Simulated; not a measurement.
# Er(SMe)3 (C₃H₉ErS₃) (quartet): single points with varied inputs

How do the results and run time of Er(SMe)3 (C₃H₉ErS₃) (quartet) respond when the settings are drawn wide?

The runs use an electronic-structure code, Gaussian basis; the settings change from run to run.

1 further run of the same task is left out (it didn't finish).

## Step 1: The relaxed structure

The structure was relaxed beforehand with PBE-D4/def2-SVP. Er takes a core potential in def2 sets; no spin-orbit term is included.

16 atoms, charge 0, spin multiplicity 4.

Atoms are counted from 1 here; the program's logs count them from 0.

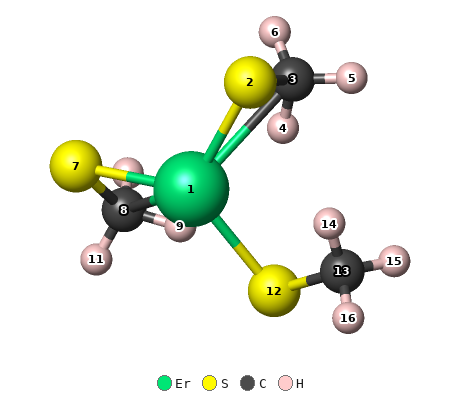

The geometry (erbium green, sulfur yellow, carbon dark grey, hydrogen pink); atoms are numbered from 1 in the order of the file.

## Step 2: wB97/def2-mTZVP

Set apart from the defaults: the search for lower states set to off.

in.yaml

```yaml
crystal:
  periodic: [false, false, false]
  atoms:
    - {symbol: Er, position_ang: [0.246068, 0.915089, 0.882841]}
    - {symbol: S, position_ang: [2.665752, 0.140562, 0.653100]}
    - {symbol: C, position_ang: [1.948216, -0.466200, -0.929218]}
    - {symbol: H, position_ang: [0.819911, -0.413353, -0.999609]}
    - {symbol: H, position_ang: [2.163214, -1.545216, -1.061525]}
    - {symbol: H, position_ang: [2.356319, 0.094956, -1.792826]}
    - {symbol: S, position_ang: [-0.322747, 3.225827, -0.001837]}
    - {symbol: C, position_ang: [-1.619812, 2.312045, -0.933523]}
    - {symbol: H, position_ang: [-1.616029, 1.197701, -0.765602]}
    - {symbol: H, position_ang: [-1.484955, 2.465262, -2.021835]}
    - {symbol: H, position_ang: [-2.631159, 2.656926, -0.640652]}
    - {symbol: S, position_ang: [-1.555656, -0.915839, 0.902166]}
    - {symbol: C, position_ang: [-0.417145, -2.204198, 1.573706]}
    - {symbol: H, position_ang: [0.629279, -1.842154, 1.698425]}
    - {symbol: H, position_ang: [-0.392340, -3.067448, 0.879540]}
    - {symbol: H, position_ang: [-0.788897, -2.553939, 2.556839]}
basis:
  gaussian: {orbitals: def2-mTZVP}
magnetization: {spin_polarized: true, initial_magnetization: 3}
hamiltonian: {xc: {name: wB97}}
scf: {lower_state_search: off}
output: {forces: true}
```

On the command line:

```
$ dft run in.yaml --threads 4 --pin off --events-out ev --progress --plain --max-ram 9574MiB
```

Output, shortened:

```text
Functional definition: wB97
  name "wB97"
  cite "Chai & Head-Gordon, J. Chem. Phys. 128, 084106 (2008) doi:10.1063/1.2834918"
  cite "Becke, J. Chem. Phys. 107, 8554 (1997) doi:10.1063/1.475007"
[...]
  # The coefficients of nought are those of the uniform gas.
[...]
      + integral(e_c_pw_opposite_spin*poly(b97_u_opposite, 1, cos1, cos2, cos3, cos4))
[...]
basis functions trapped inside cores are left out: 1
2248 factors; their error is unknown
656 factors; integrals over basis functions are off by at most 9.3e-6 eV
[...]
mean field -63404.69290132 eV, -2330.0794868791 hartree, gradient 2.3e-6 eV, S^2 3.752224; 0 other end points of the search recorded, 0 dependent functions left out
[...]
reference -63404.69288028 eV, -2330.0794861060 hartree; 59, 56 occupied and 162, 165 virtual orbitals, 2248 factors
Total energy: -63404.69288028 eV, -2330.0794861060 hartree
Atom 0 at     0.246068     0.915089     0.882841 Å, force     0.003055     0.020882    -0.311079 eV/Å
Atom 1 at     2.665752     0.140562     0.653100 Å, force    -0.411999     0.016364    -0.176194 eV/Å
Atom 2 at     1.948216    -0.466200    -0.929218 Å, force     0.011545    -0.214621    -0.302448 eV/Å
Atom 3 at     0.819911    -0.413353    -0.999609 Å, force     0.522211    -0.011178    -0.052485 eV/Å
Atom 4 at     2.163214    -1.545216    -1.061525 Å, force    -0.125925     0.605257     0.091483 eV/Å
Atom 5 at     2.356319     0.094956    -1.792826 Å, force    -0.263719    -0.293287     0.505936 eV/Å
Atom 6 at    -0.322747     3.225827    -0.001837 Å, force    -0.130159    -0.479193     0.010867 eV/Å
Atom 7 at    -1.619812     2.312045    -0.933523 Å, force    -0.308892    -0.086517    -0.173791 eV/Å
Atom 8 at    -1.616029     1.197701    -0.765602 Å, force    -0.064771     0.597495    -0.163899 eV/Å
Atom 9 at    -1.484955     2.465262    -2.021835 Å, force    -0.057230    -0.097219     0.605026 eV/Å
Atom 10 at    -2.631159     2.656926    -0.640652 Å, force     0.578921    -0.204979    -0.158301 eV/Å
Atom 11 at    -1.555656    -0.915839     0.902166 Å, force     0.479515    -0.005369     0.245278 eV/Å
Atom 12 at    -0.417145    -2.204198     1.573706 Å, force     0.064399    -0.280280     0.058608 eV/Å
Atom 13 at     0.629279    -1.842154     1.698425 Å, force    -0.532515    -0.247550    -0.033146 eV/Å
Atom 14 at    -0.392340    -3.067448     0.879540 Å, force     0.006564     0.474086     0.379490 eV/Å
Atom 15 at    -0.788897    -2.553939     2.556839 Å, force     0.228999     0.206107    -0.525347 eV/Å
Dipole moment:    -0.075909    -0.283238     0.113850 e Å
Checks for a lower state left out: stability, starts, cluster_reference, orbital_swaps, neighbouring_geometries, increment
```

Run time: 2.4 min. Hardware: 4 threads of Intel Xeon 6975P-C, shared host; peak memory 1.7 GiB.

Largest force 0.642 eV/Å, dipole 1.51 D, ⟨S²⟩ 3.752.

## Step 3: SPW92/def2-mTZVPP

This run has charge -1, multiplicity 1, atoms shaken by 0.15 Å.

in.yaml

```yaml
crystal:
  periodic: [false, false, false]
  atoms:
    - {symbol: Er, position_ang: [0.274655, 1.146845, 0.871405]}
    - {symbol: S, position_ang: [2.293138, 0.307468, 0.789609]}
    - {symbol: C, position_ang: [2.101208, -0.605370, -1.333141]}
    - {symbol: H, position_ang: [0.555779, -0.312282, -0.876250]}
    - {symbol: H, position_ang: [2.068439, -1.286324, -1.368908]}
    - {symbol: H, position_ang: [2.455916, 0.119319, -1.873269]}
    - {symbol: S, position_ang: [-0.145884, 3.153242, -0.078746]}
    - {symbol: C, position_ang: [-1.673892, 2.456753, -1.102091]}
    - {symbol: H, position_ang: [-1.742423, 1.402601, -0.956363]}
    - {symbol: H, position_ang: [-1.636063, 2.479885, -1.930188]}
    - {symbol: H, position_ang: [-2.561981, 2.478034, -0.600259]}
    - {symbol: S, position_ang: [-1.321463, -0.977982, 0.954483]}
    - {symbol: C, position_ang: [-0.518025, -2.084558, 1.726372]}
    - {symbol: H, position_ang: [0.558031, -1.959036, 1.826584]}
    - {symbol: H, position_ang: [-0.239791, -3.071466, 0.912073]}
    - {symbol: H, position_ang: [-0.911433, -2.584597, 2.425720]}
basis:
  gaussian: {orbitals: def2-mTZVPP}
total_charge: -1
hamiltonian: {xc: {name: SPW92}}
scf: {omitted_lower_state_checks: [starts]}
output: {forces: true}
```

Launched as before.

Output, shortened:

```text
Functional definition: SPW92
  name "SPW92"
  cite "Dirac, Proc. Camb. Phil. Soc. 26, 376 (1930) doi:10.1017/S0305004100016108"
  cite "Slater, Phys. Rev. 81, 385 (1951) doi:10.1103/PhysRev.81.385"
  cite "Perdew & Wang, Phys. Rev. B 45, 13244 (1992) doi:10.1103/PhysRevB.45.13244"
[...]
basis functions trapped inside cores are left out: 1
2440 factors; their error is unknown
[...]
mean field -63225.29493321 eV, -2323.4867331513 hartree, gradient 3.1e-7 eV, S^2 0.000000; 0 other end points of the search recorded, 0 dependent functions left out
[...]
reference -63225.29500895 eV, -2323.4867359346 hartree; 58, 58 occupied and 196, 196 virtual orbitals, 2440 factors
Total energy: -63225.29500895 eV, -2323.4867359346 hartree
Atom 0 at     0.274655     1.146845     0.871405 Å, force    -3.671563    -2.197740     1.439145 eV/Å
[...]
Atom 7 at    -1.673892     2.456753    -1.102091 Å, force     2.290679    -1.427072    19.866495 eV/Å
Atom 8 at    -1.742423     1.402601    -0.956363 Å, force     1.182971    -2.346211     0.273875 eV/Å
Atom 9 at    -1.636063     2.479885    -1.930188 Å, force     0.962676     1.921652   -20.081290 eV/Å
Atom 10 at    -2.561981     2.478034    -0.600259 Å, force    -3.013539     2.046855     1.224646 eV/Å
Atom 11 at    -1.321463    -0.977982     0.954483 Å, force    -4.402525     6.143882    -3.634083 eV/Å
Atom 12 at    -0.518025    -2.084558     1.726372 Å, force     7.894801    -4.448740    -5.284620 eV/Å
Atom 13 at     0.558031    -1.959036     1.826584 Å, force     0.638316     0.758650     0.951634 eV/Å
Atom 14 at    -0.239791    -3.071466     0.912073 Å, force    -0.901451     1.546489     1.554822 eV/Å
Atom 15 at    -0.911433    -2.584597     2.425720 Å, force    -3.265491    -3.706117     6.185420 eV/Å
Dipole moment:    -0.257824     0.081978     0.229403 e Å
Checks for a lower state left out: starts
```

It took 8.5 s on 4 threads of Intel Xeon 6975P-C, shared host; peak memory 1.1 GiB.

Largest force 53.365 eV/Å.

## Step 4: r2SCAN50/def2-mTZVPP

This run has restricted open-shell orbitals, atoms shaken by 0.03 Å.

in.yaml

```yaml
crystal:
  periodic: [false, false, false]
  atoms:
    - {symbol: Er, position_ang: [0.250611, 0.935182, 0.839962]}
    - {symbol: S, position_ang: [2.667585, 0.125194, 0.639396]}
    - {symbol: C, position_ang: [1.955563, -0.491676, -0.921092]}
    - {symbol: H, position_ang: [0.816329, -0.355305, -1.024433]}
    - {symbol: H, position_ang: [2.167275, -1.572732, -1.027970]}
    - {symbol: H, position_ang: [2.314728, 0.102620, -1.782769]}
    - {symbol: S, position_ang: [-0.325314, 3.195871, -0.007740]}
    - {symbol: C, position_ang: [-1.614151, 2.326279, -0.951162]}
    - {symbol: H, position_ang: [-1.628920, 1.198750, -0.699573]}
    - {symbol: H, position_ang: [-1.465417, 2.431553, -2.006692]}
    - {symbol: H, position_ang: [-2.630961, 2.630831, -0.648057]}
    - {symbol: S, position_ang: [-1.558288, -0.940642, 0.846039]}
    - {symbol: C, position_ang: [-0.425000, -2.191162, 1.562393]}
    - {symbol: H, position_ang: [0.641106, -1.882778, 1.699575]}
    - {symbol: H, position_ang: [-0.444385, -3.091826, 0.869215]}
    - {symbol: H, position_ang: [-0.759493, -2.579029, 2.572889]}
basis:
  gaussian: {orbitals: def2-mTZVPP}
magnetization: {spin_polarized: false, initial_magnetization: 3}
hamiltonian: {xc: {name: r2SCAN50}}
output: {forces: true}
```

The command is unchanged.

Output, shortened:

```text
Functional definition: r2SCAN50
  name "r2SCAN50"
  cite "Bursch, Neugebauer, Ehlert & Grimme, J. Chem. Phys. 156, 134105 (2022) doi:10.1063/5.0086040"
  cite "Furness, Kaplan, Ning, Perdew & Sun, J. Phys. Chem. Lett. 11, 8208 (2020) doi:10.1021/acs.jpclett.0c02405"
  cite "Furness, Kaplan, Ning, Perdew & Sun, J. Phys. Chem. Lett. 11, 9248 (2020) doi:10.1021/acs.jpclett.0c03077"
  parent r2scan
[...]
basis functions trapped inside cores are left out: 1
2156 factors; integrals over basis functions are off by at most 1.2e-3 eV
[...]
mean field -63380.22245538 eV, -2329.1802145776 hartree, gradient 2.2e-6 eV, S^2 3.750000; 6 other end points of the search recorded, 0 dependent functions left out
[...]
reference -63380.22247024 eV, -2329.1802151236 hartree; 59, 56 occupied and 195, 198 virtual orbitals, 2156 factors
Total energy: -63380.22247024 eV, -2329.1802151236 hartree
[...]
Atom 6 at    -0.325314     3.195871    -0.007740 Å, force    -0.055044     0.454595    -0.122490 eV/Å
Atom 7 at    -1.614151     2.326279    -0.951162 Å, force    -0.767359    -1.579742     1.341818 eV/Å
Atom 8 at    -1.628920     1.198750    -0.699573 Å, force     0.029014     1.296822    -0.638337 eV/Å
Atom 9 at    -1.465417     2.431553    -2.006692 Å, force     0.027028     0.023618    -0.276566 eV/Å
Atom 10 at    -2.630961     2.630831    -0.648057 Å, force     0.765806     0.072724    -0.309366 eV/Å
Atom 11 at    -1.558288    -0.940642     0.846039 Å, force     0.741948     0.370539     0.468184 eV/Å
Atom 12 at    -0.425000    -2.191162     1.562393 Å, force     0.296947    -1.958346     0.396020 eV/Å
Atom 13 at     0.641106    -1.882778     1.699575 Å, force    -0.979228    -0.084064    -0.364239 eV/Å
Atom 14 at    -0.444385    -3.091826     0.869215 Å, force     0.219343     1.328872     0.986204 eV/Å
Atom 15 at    -0.759493    -2.579029     2.572889 Å, force     0.163838     0.779318    -1.362415 eV/Å
Dipole moment:    -0.075893    -0.156011     0.080549 e Å
```

It took 6.7 min on 4 threads of Intel Xeon 6975P-C, shared host; peak memory 2.1 GiB.

Largest force 2.210 eV/Å, dipole 0.92 D.

## Step 5: All runs side by side

```csv
level,charge,multiplicity,geometry,functions,energy (eV),time
wB97/def2-mTZVP,0,4,relaxed,221,-63404.693,2.4 min
SPW92/def2-mTZVPP,-1,1,shaken,254,-63225.295,8.5 s
r2SCAN50/def2-mTZVPP,0,4,shaken,254,-63380.222,6.7 min
```

## Step 6: Results

| quantity | value |
| --- | --- |
| runs | 3 |
| quickest | SPW92/def2-mTZVPP, 8.5 s |
| slowest | r2SCAN50/def2-mTZVPP, 6.7 min |

**Reading.** The runs differ in state or geometry as well as level, so their energies can't be set against each other. r2SCAN50/def2-mTZVPP took 47 times as long as SPW92/def2-mTZVPP. The jobs differ in tasks and options as well as level. At the PBE-D4/def2-SVP geometry and in the same state, runs without warnings or point charges leave forces up to 0.64 eV/Å (wB97/def2-mTZVP), against 2.2 eV/Å where the atoms were moved.
